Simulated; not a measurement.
**BeNaH (singlet): inputs that go wrong at distance Be1–H3 = 1.862 Å**

4 inputs are run for BeNaH (singlet) as typed; the log has to tell whether the result can be used and what must change.

Computed with an electronic-structure code, Gaussian basis. Level: the settings change from run to run.

34 further runs of the same task are left out: 22 for a known fault of the program, 10 that didn't finish, 2 set aside as unsound or not needed. Runs told in other sessions of the task aren't counted.

## Step 1: The geometry

The geometry derives from a PBE0/def2-TZVP stationary point (not a proven minimum). One bond is set to the value named and the two fragments are kept rigid.

3 atoms, charge 0, spin multiplicity 1.

Atoms are counted from 1 here; the program's logs count them from 0.

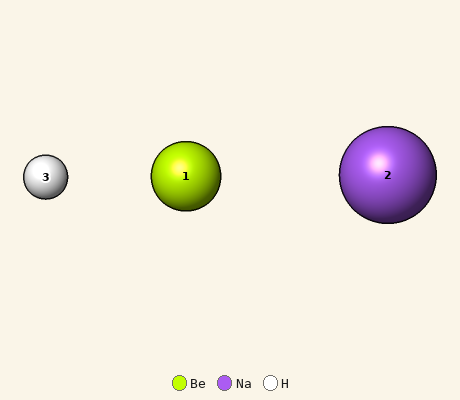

The geometry (beryllium green, sodium purple, hydrogen white); atoms are numbered from 1 in the order of the file.

## Step 2: Try 1

Contents of in.yaml:

```yaml
crystal:
  periodic: [false, false, false]
  atoms:
    - {symbol: Be, position_ang: [0.000000, 0.000000, 0.271800]}
    - {symbol: Na, position_ang: [0.000000, 0.000000, -2.405600]}
    - {symbol: H, position_ang: [0.000000, 0.000000, 2.133800]}
basis:
  gaussian: {orbitals: def2-mTZVP}
correlation: {active_space: {window: {electrons: 2, orbitals: 2}, fixed_orbitals: true, states: [{multiplicity: 1, weights: [1, 1, 0.5, 1]}, {multiplicity: 3, weights: [1]}], root: 1}}
```

Run with:

```
> dft run in.yaml --threads 1 --pin off --events-out ev --progress --plain --max-ram 2393MiB
```

Standard output:

```text
Functional definition: HF
  name "HF"
  cite "Fock, Z. Phys. 61, 126 (1930) doi:10.1007/BF01340294"
  parent pbe
  exchange = exact_x
  correlation = 0
529 factors; integrals over basis functions are off by at most 1.6e-7 eV
mean field evaluation 1: about -4815.2419 eV, gradient 8.4e0 eV
mean field evaluation 2: about -4815.2401 eV, gradient 8.3e0 eV
mean field evaluation 4: about -4816.0028 eV, gradient 8.0e-1 eV
mean field evaluation 8: about -4816.0102 eV, gradient 1.9e-3 eV
mean field -4816.01015166 eV, -176.9851086647 hartree, gradient 1.2e-6 eV, S^2 0.000000; 0 other end points of the search recorded, 0 dependent functions left out
reference -4816.01015166 eV, -176.9851086647 hartree; 8, 8 occupied and 20, 20 virtual orbitals, 529 factors
Error: 4 states are sought, and the space of determinants holds 3 states of this symmetry and spin
```

Wall time 0.18 s (1 thread of Intel Xeon at 2.60GHz, shared host).

Diagnosis: The run stopped with an error. It says: «4 states are sought, and the space of determinants holds 3 states of this symmetry and spin». Cure: ask for fewer states or enlarge the space.

## Step 3: Try 2

Contents of in.yaml:

```yaml
crystal:
  periodic: [false, false, false]
  atoms:
    - {symbol: Be, position_ang: [0.000000, 0.000000, 0.271800]}
    - {symbol: Na, position_ang: [0.000000, 0.000000, -2.405600]}
    - {symbol: H, position_ang: [0.000000, 0.000000, 2.133800]}
basis:
  gaussian: {orbitals: 6-31G}
correlation: {method: fic_mrcisd_q, electrons: outside_noble_gas, active_space: {window: {electrons: 2, orbitals: 2}, states: [{multiplicity: 1, weights: []}]}}
accuracy: high
```

Launched as before.

Standard output:

```text
Error: set 0 has no weights, but each of its states needs one positive weight
```

Wall time 0.03 s (1 thread of Intel Xeon at 2.60GHz, shared host).

Diagnosis: The run was refused. The list of states asked for (weights, spin or count) can't be met. Fix: mend what the message names.

## Step 4: Try 3

Contents of in.yaml:

```yaml
crystal:
  periodic: [false, false, false]
  atoms:
    - {symbol: Be, position_ang: [0.000000, 0.000000, 0.271800]}
    - {symbol: Na, position_ang: [0.000000, 0.000000, -2.405600]}
    - {symbol: H, position_ang: [0.000000, 0.000000, 2.133800]}
basis:
  gaussian: {orbitals: cc-pVDZ}
correlation: {method: fic_mrcisd_q, electrons: outside_noble_gas, active_space: {window: {electrons: 2, orbitals: 2}}}
scf: {omitted_lower_state_checks: [cluster_reference]}
magnetization: {spin_polarized: true, initial_magnetization: 0}
```

Launched as before.

Standard output:

```text
Error: invalid value for `correlation.active_space`: it starts from restricted Hartree–Fock orbitals; set hamiltonian.xc: hf without magnetization.spin_polarized
```

It took 0.03 s on 1 thread of Intel Xeon at 2.60GHz, shared host.

Diagnosis: The run was refused. An active space is asked on unrestricted orbitals. Cure: drop spin_polarized: true.

## Step 5: Try 4

Contents of in.yaml:

```yaml
crystal:
  periodic: [false, false, false]
  atoms:
    - {symbol: Be, position_ang: [0.000000, 0.000000, 0.271800]}
    - {symbol: Na, position_ang: [0.000000, 0.000000, -2.405600]}
    - {symbol: H, position_ang: [0.000000, 0.000000, 2.133800]}
basis:
  gaussian: {orbitals: aug-cc-pVDZ}
correlation: {method: sc_nevpt2, electrons: outside_noble_gas, active_space: {window: {electrons: 2, orbitals: 2}}}
scf: {lower_state_search: off}
magnetization: {spin_polarized: true, initial_magnetization: 0}
```

Same command.

Standard output:

```text
Error: invalid value for `correlation.active_space`: it starts from restricted Hartree–Fock orbitals; set hamiltonian.xc: hf without magnetization.spin_polarized
```

Run time: 0.03 s. Hardware: 1 thread of Intel Xeon at 2.60GHz, shared host.

**Diagnosis.** The run was refused. An active space is asked on unrestricted orbitals. Cure: drop spin_polarized: true.

## Step 6: How the runs ended

```
try                    level                ended                                                                                        cause    time
  1    CASCI(2,2)/def2-mTZVP  stopped by an error  4 states are sought, and the space of determinants holds 3 states of this symmetry and spin  0.18 s
  2      MRCISD+Q(2,2)/6-31G              refused                           the list of states asked for (weights, spin or count) can't be met  0.03 s
  3    MRCISD+Q(2,2)/cc-pVDZ              refused                                            an active space is asked on unrestricted orbitals  0.03 s
  4  NEVPT2(2,2)/aug-cc-pVDZ              refused                                            an active space is asked on unrestricted orbitals  0.03 s
```

1 stopped by an error, 3 refused.
